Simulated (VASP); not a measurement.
System: RbBr, space group Fm-3m.

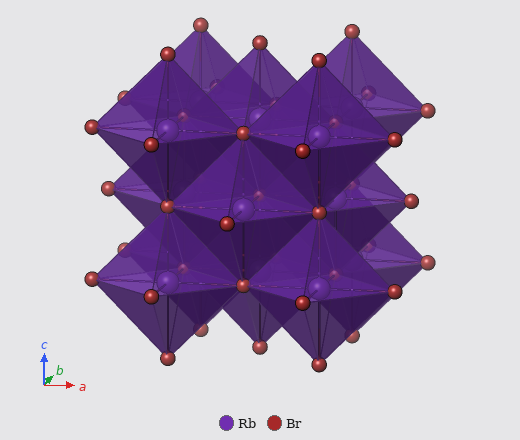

The structure (rubidium purple, bromine red). Some periodic images of atoms are drawn too.

The structure is cubic, space group Fm-3m (No. 225). The conventional cell has a = 6.854 Å, b = 6.854 Å, c = 6.854 Å, α = 90.00°, β = 90.00°, γ = 90.00°. Nearest to Rb lie 6 Br at 3.43 Å. Nearest to Br lie 6 Rb at 3.43 Å. Farther neighbours and most contacts between anions are not listed.

```
Rb Br
1.0
     0.00000    3.42700    3.42700
     3.42700    0.00000    3.42700
     3.42700    3.42700    0.00000
Rb Br
1 1
Direct
  0.00000 0.00000 0.00000
  0.50000 0.50000 0.50000
```

Method: PBE; plane waves and PAW (Rb_sv, Br) (VASP 6.6.1). Settings: PAW datasets (Rb_sv, Br), PAW release PBE 64, 9×9×9 k-mesh, ENCUT 400 eV, ISMEAR 0, SIGMA 0.05 eV. Independent particles: no excitons, no quasiparticle shift.

Absorption under the direct gap is the tail of the CSHIFT broadening, and fine structure depends on the mesh.

The database entry behind the starting cell differs from later determinations by our own check (about 0.5 % short), so it need not match the best structure at ambient conditions.

What does the calculation give for the imaginary dielectric function against photon energy?

Light drives vertical transitions, so the absorption sets in only above the least direct gap, 4.36 eV, apart from the broadening. Distinct peaks of the imaginary dielectric function, xx stand at 7.16, 9.25, 14.50, 17.56 and 19.58 eV; the one at 7.16 eV is strongest. It passes 3 % of its top at 4.17 eV.

The imaginary dielectric function, xx has structure finer than the step of the table below, so its rows give means over 2 eV, whole bins alone (the curve runs from 0 to 25.0 eV). Peaks (eV: height): 7.2: 4.02, 9.2: 4.01, 14.5: 2.20, 17.6: 2.19, 19.6: 1.71.

Imaginary dielectric function, xx against photon energy; means over each step:

```csv
photon energy (eV),"imaginary dielectric function, xx"
2,0.0193
4,0.201
6,1.85
8,2.74
10,2.49
12,0.913
14,1.35
16,1.39
18,1.71
20,1.10
22,0.436
```

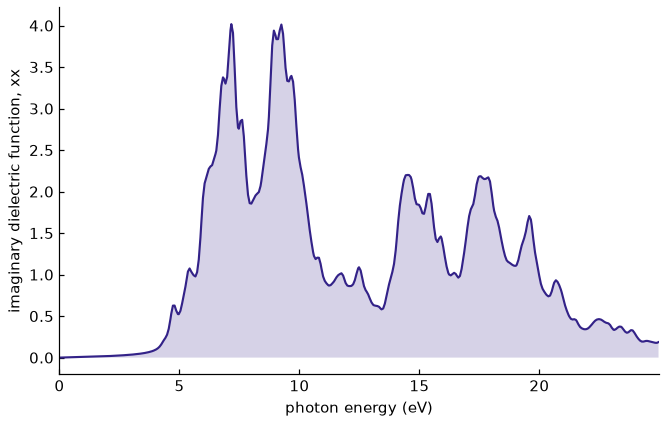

Imaginary dielectric function, xx, plotted against photon energy.

The run (VASP, SCF and optical response, PBE, RbBr, 2 atoms, k-mesh 9×9×9, cutoff 400 eV) took 36 s on 4 MPI ranks of AMD EPYC 7R43 (Zen 3), shared host.

[Lines on the potential files, build, host, timing and source positions are cut from VASP's logs without a mark.]

[Logs are printed without paths, hosts, clocks, repeated set-up lines and the standing remarks that a program may print on its own settings, such as how far it seeks lower states.]

[Hosts, paths, dates, database ids (printed as entryN), source tags and the programs' standing remarks are cut or masked in the printed files.]
